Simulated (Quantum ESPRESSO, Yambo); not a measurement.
# AgBr (Fm-3m): G0W0 with Yambo, start to end, part 3 of 3

How does a plane-wave GW calculation on AgBr (Fm-3m) run from the first input to the gap?

Quantum ESPRESSO 7.5 and Yambo 5.3.0; PBE and many-body steps on it, plane waves. Known limits of the many-body steps: not at the basis limit; d shell near the gap, gap tends to lie low; no spin-orbit coupling; coarse k mesh.

So far. Step 3 (Bands along the symmetry lines): The gap is 0.672 eV, as in the run before at this level. Step 4 (Empty states on the mesh, 4×4×4 mesh, 245 bands): On this mesh the gap is 0.672 eV.

The database entry behind the starting cell differs from later determinations by our own check (about 0.6 % short of the room-temperature cell), so it need not match the best structure at ambient conditions.

## (6) Screening and self-energy, 4×4×4 mesh, 245 bands, screening to 231.3 eV

G0W0 replaces the xc potential by the self-energy, built once from these orbitals. Only a window of levels is corrected, while the sums run over the empty bands that the input names.

This step: G0W0 on PBE, plane waves, norm-conserving pseudopotentials.

gw1.in

```
HF_and_locXC
gw0
dyson
ppa
em1d
rim_cut
RandQpts= 1000000
RandGvec= 1 RL
EXXRLvcs= 76 Ry
VXCRLvcs= 304 Ry
Chimod= "HARTREE"
% BndsRnXp
 1 | 245 |
%
NGsBlkXp= 17 Ry
% LongDrXp
 1 | 1 | 1 |
%
% GbndRnge
 1 | 245 |
%
DysSolver= "n"
ExtendOut
PPAPntXp= 27.21138 eV
% QPkrange
 3 | 3 | 17 | 20 |
 1 | 1 | 17 | 20 |
%
```

Run with:

```sh
OMP_NUM_THREADS=1 mpirun -n 4 yambo -F gw1.in -J gw1 -C gw1 > gw1.log
```

Output:

```text
 Yambo, version 5.3.0

 [02] CORE Variables Setup
 =========================

  [... cell, symmetries and grids as in the set-up ...]

  [02.05] Energies & Occupations
  ==============================

  [X] === General ===
  [X] Electronic Temperature                        :  0.000000  0.000000 [eV K]
  [X] Bosonic    Temperature                        :  0.000000  0.000000 [eV K]
  [X] Finite Temperature mode                       : no
  [X] El. density                                   :  0.76131E+24 [cm-3]
  [X] Fermi Level                                   :  9.717580 [eV]

  [X] === Gaps and Widths ===
  [X] Conduction Band Min                           :  0.672400 [eV]
  [X] Valence Band Max                              :  0.000000 [eV]
  [X] Filled Bands                                  :  18
  [X] Empty Bands                                   :   19  245
  [X] Direct Gap                                    :  2.604421 [eV]
  [X] Direct Gap localized at k                     :  1
  [X] Indirect Gap                                  :  0.672400 [eV]
  [X] Indirect Gap between kpts                     :  3  1
  [X] Last valence band width                       :  2.284116 [eV]
  [X] 1st conduction band width                     :  4.310293 [eV]

 [03] Transferred momenta grid and indexing
 ==========================================

 IBZ Q-points                                      :   8
 BZ  Q-points                                      :   64

 K/Q-points units:
 rlu = crystal or reduced units; cc = cartesian coordinates; iku = interal k-units

 Q [1]          [rlu]:  0.000000  0.000000  0.000000
 Q [2]          [rlu]:  0.11377E-17  0.11377E-17  0.25000
 Q [3]          [rlu]: -0.22755E-17 -0.22755E-17 -0.50000
 Q [4]          [rlu]: -0.11010E-17  0.25000      0.25000
 Q [5]          [rlu]:  0.15016E-16  0.25000      0.50000
 Q [6]          [rlu]: -0.22755E-17  0.25000     -0.25000
 Q [7]          [rlu]:  0.22019E-17 -0.50000     -0.50000
 Q [8]          [rlu]:  0.250000 -0.500000 -0.250000

 [04] Coloumb potential Random Integration (RIM)
 ===============================================

  [04.01] RIM initialization
  ==========================

  * Diagonal components only detected *

  8 x (sBL volume)        :  0.097165 [a.u.]
  sBZ random points       :  1000000
  Points outside the sBZ  :   7968281
  RL volume               :  0.777319 [a.u.]
  Integrated volume       :  0.780413 [a.u.]

  [04.02] RIM integrals
  =====================

  Gamma point sphere radius             :  0.083391 [a.u.]
  Points outside the sphere             :   800476
  [Int_sBZ(q=0) 1/q^2]*(Vol_sBZ)^(-1/3) =:  7.776341
                                 should be <:  7.795600

  Summary of Coulomb integrals for non-metallic bands |Q|[au] RIM/Bare

  Q [1] 0.100000E-4 0.997530 * Q [2] 0.250811 1.068455
  Q [4] 0.289612 1.066792 * Q [6] 0.409573 1.029758
  Q [5] 0.480267 1.022667 * Q [3] 0.501623 1.020719
  Q [7] 0.579224 1.017590 * Q [8] 0.647592 1.014588

 [05] Dipoles
 ============

  [05.01] Setup: observables and procedures
  =========================================

 [06] Dynamic Dielectric Matrix (PPA)
 ====================================

 [WR./gw1//ndb.pp]---------------------------------------------------------------
  Brillouin Zone Q/K grids (IBZ/BZ)                :    8   64    8   64
  RL vectors                                       :   4477 [WF]
  Coulomb cutoff potential                         : none
  Electronic Temperature                           :  0.000000 [K]
  Bosonic    Temperature                           :  0.000000 [K]
  PPA    diel. fun.  energies                      : Perdew, Burke & Ernzerhof(X)+Perdew, Burke & Ernzerhof(C)
  wavefunctions                                    : Perdew, Burke & Ernzerhof(X)+Perdew, Burke & Ernzerhof(C)
  Global Gauge                                     : length
  X matrix size                                    :   387
  X band range                                     :    1  245
  X e/h energy range                               : -1.000000 -1.000000 [eV]
  X Time ordering                                  : R
  X Hxc Kernel                                     : HARTREE
  X Drude frequency                                :  0.000000  0.000000
  X poles                                          :  100.0000 [o/o]
  RL vectors in the sum                            :   4477
  [r,Vnl] included                                 : yes
  Field direction                                  :  0.577350E-5  0.577350E-5  0.577350E-5
  BZ energy Double Grid                            : no
  BZ energy DbGd points                            : 0
  BZ Q point size factor                           : -1.000000
  X Optical Averaged directions                    : none

 [07] Local Exchange-Correlation + Non-Local Fock
 ================================================

 [VXC] Plane waves :  28571
 [EXS] Plane waves :   3647

 QP @ state[ 1 ] K range:  1  1
 QP @ state[ 1 ] b range:  17  20
 QP @ state[ 2 ] K range:  3  3
 QP @ state[ 2 ] b range:  17  20

 [xc] Functional : Perdew, Burke & Ernzerhof(X)+Perdew, Burke & Ernzerhof(C)
 [xc] LIBXC used to calculate xc functional
  PP Number of Atomic Species                      :  2
  NLCC RL compoments                               :  28571
  PP Number of Atomic Species                      :  2
  NLCC RL compoments                               :  28571

 [xc] E_xc :  -26.50683 [Ha]
      E_xc :  -53.01365 [Ry]

  Local XC kind (lXC) : Perdew, Burke & Ernzerhof(X)+Perdew, Burke & Ernzerhof(C)
  Non-Local XC kind (nlXC) : Hartree-Fock

  Corrections @ K [1] :  [eV]
 <17|nlXC|17> = -19.87250  0.10251E-16 <17|lXC|17> = -14.93821 -0.37763E-15
 <18|nlXC|18> = -19.87259 -0.53056E-17 <18|lXC|18> = -14.93821  0.000000
 <19|nlXC|19> = -7.964384 -0.54305E-17 <19|lXC|19> = -11.69944  0.000000
 <20|nlXC|20> = -6.579030 -0.11387E-18 <20|lXC|20> = -11.72707  0.000000

  Corrections @ K [3] :  [eV]
 <17|nlXC|17> = -26.16305  0.33499E-19 <17|lXC|17> = -20.98153 -0.23602E-16
 <18|nlXC|18> = -26.16306 -0.20615E-16 <18|lXC|18> = -20.98153  0.21242E-15
 <19|nlXC|19> = -5.459484  0.65554E-19 <19|lXC|19> = -9.398565  0.000000
 <20|nlXC|20> = -9.525898 -0.92742E-18 <20|lXC|20> = -14.59550 -0.17702E-15

 [08] Dyson equation: Newton solver
 ==================================

  [08.01] G0W0 (W PPA)
  ====================

  [  GW  ] Bands range     :    1  245
  [GW/PPA] G damping       :  0.100000 [eV]

  QP @ state[ 1 ] K range:  1  1
  QP @ state[ 1 ] b range:  17  20
  QP @ state[ 2 ] K range:  3  3
  QP @ state[ 2 ] b range:  17  20

   Sc/G bands                                       :    1  245
   Sc/G damping                                     :  0.100000 ev
   Sc bands terminator                              : no
   Sx RL components                                 :   3647

   QP @ state[ 1 ] K range                          :  1  1
   QP @ state[ 1 ] b range                          :  17  20
   QP @ state[ 2 ] K range                          :  3  3
   QP @ state[ 2 ] b range                          :  17  20
   GF energies kind                                 : Perdew, Burke & Ernzerhof(X)+Perdew, Burke & Ernzerhof(C)
   GF WF`s kind                                     : Perdew, Burke & Ernzerhof(X)+Perdew, Burke & Ernzerhof(C)
   Xs energies kind                                 : Perdew, Burke & Ernzerhof(X)+Perdew, Burke & Ernzerhof(C)
   Xs WF`s kind                                     : Perdew, Burke & Ernzerhof(X)+Perdew, Burke & Ernzerhof(C)

 [11] Game Over & Game summary
```

Hardware: 4 MPI ranks of Arm Neoverse V1, shared host.

Numbers from this step:

```yaml
g0w0_gap_on_the_points_computed: 2.086 eV
starting_gap_on_the_mesh: 0.6724 eV
k_of_the_valence_top: 0, 0, -0.5
k_of_the_conduction_bottom: 0, 0, 0
least_direct_g0w0_gap_on_the_computed_points: 4.523 eV
z_at_the_valence_top: 0.8016
z_at_the_conduction_bottom: 0.8278
```

The gap on the mesh goes from 0.67 eV to 2.09 eV, a correction of +1.41 eV.

Limits: finite bands, cutoff and mesh; d shell near the gap, gap tends to lie low; no spin-orbit coupling; coarse k mesh. v1 is the top filled band, c1 the lowest empty one. The levels before and after the correction (eV, zero at the valence-band top of each column):

```
           conduction bottom  valence top
Kohn-Sham               0.67         0.00
     G0W0               2.09         0.00
```

```
                      level  energy (eV)
Kohn-Sham           Γ v2-v1       -1.932
Kohn-Sham              Γ c1        0.672
Kohn-Sham              Γ c2        9.929
Kohn-Sham  (0 0 -0.5) v2-v1        0.000
Kohn-Sham     (0 0 -0.5) c1        3.740
Kohn-Sham     (0 0 -0.5) c2        6.595
     G0W0           Γ v2-v1       -2.437
     G0W0              Γ c1        2.086
     G0W0              Γ c2       11.934
     G0W0  (0 0 -0.5) v2-v1        0.000
     G0W0     (0 0 -0.5) c1        5.175
     G0W0     (0 0 -0.5) c2        8.074
```

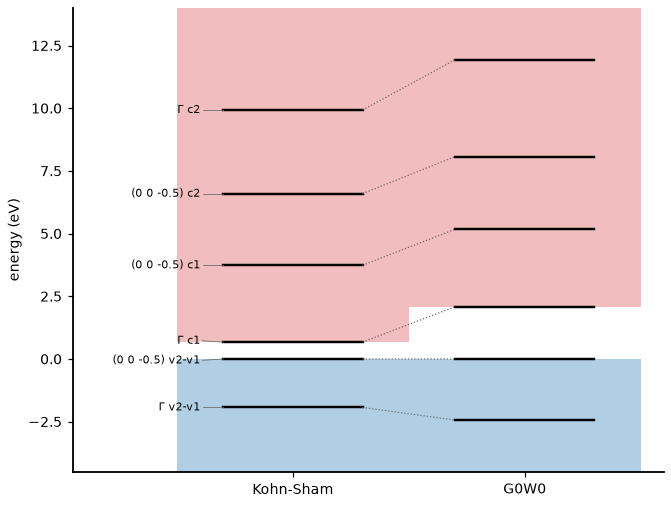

Levels before and after the correction. Shaded: valence and conduction bands.

## (7) Where the time went

Times are wall times on the hardware named with each run, good to a factor of about two.

```
                          step     time  memory (GiB)
                  ground state      7 s          0.28
bands along the symmetry lines    5.4 s          0.23
      empty states on the mesh     21 s          0.51
```

## (8) Outcome

```
PBE gap              : 0.67 eV, indirect
G0W0 gap on the mesh : 2.09 eV
GW settings          : 4×4×4 mesh, 245 bands, screening to 231.3 eV, Godby-Needs plasmon pole
known limits         : not at the basis limit; d shell near the gap, gap tends to lie low; no spin-orbit coupling; coarse k mesh
```

**Reading.** G0W0 moves the gap on the mesh from 0.67 eV to 2.09 eV (+1.41 eV), with Z of 0.80 and 0.83 at the edges. Only 2 of the mesh's irreducible points were corrected, so a valley elsewhere could overtake. The dearest step here is «screening and self-energy». Bands and cutoff are finite, so the gap is not at the basis limit. The miss can reach some tenths of an eV and take either sign; the mesh is an error of its own. In the G0W0 run levels were corrected at 2 k points alone, so a gap called «on the mesh» is the least over those, and an edge elsewhere would be missed. The 4×4×4 mesh is coarse for this cell, which bears on the long-range parts of exchange and screening. A d shell, filled or nearly so, lies near the gap. One-shot GW converges very slowly in bands there, not always from below, and on a semilocal start the gap tends to come out low; starts rich in exact exchange can overshoot instead. The many-body steps are scalar-relativistic: spin-orbit coupling is not in them.

[Paths, hosts, dates, memory and timing lines, banners, echoed tables and standing remarks are left out of the program output.]

[Logs are printed without paths, hosts, clocks, repeated set-up lines and the standing remarks that a program may print on its own settings, such as how far it seeks lower states.]

[Runs of the session that timed out or met a known fault of the program may be left out.]

[Hosts, paths, dates, database ids (printed as entryN), source tags and the programs' standing remarks are cut or masked in the printed files.]
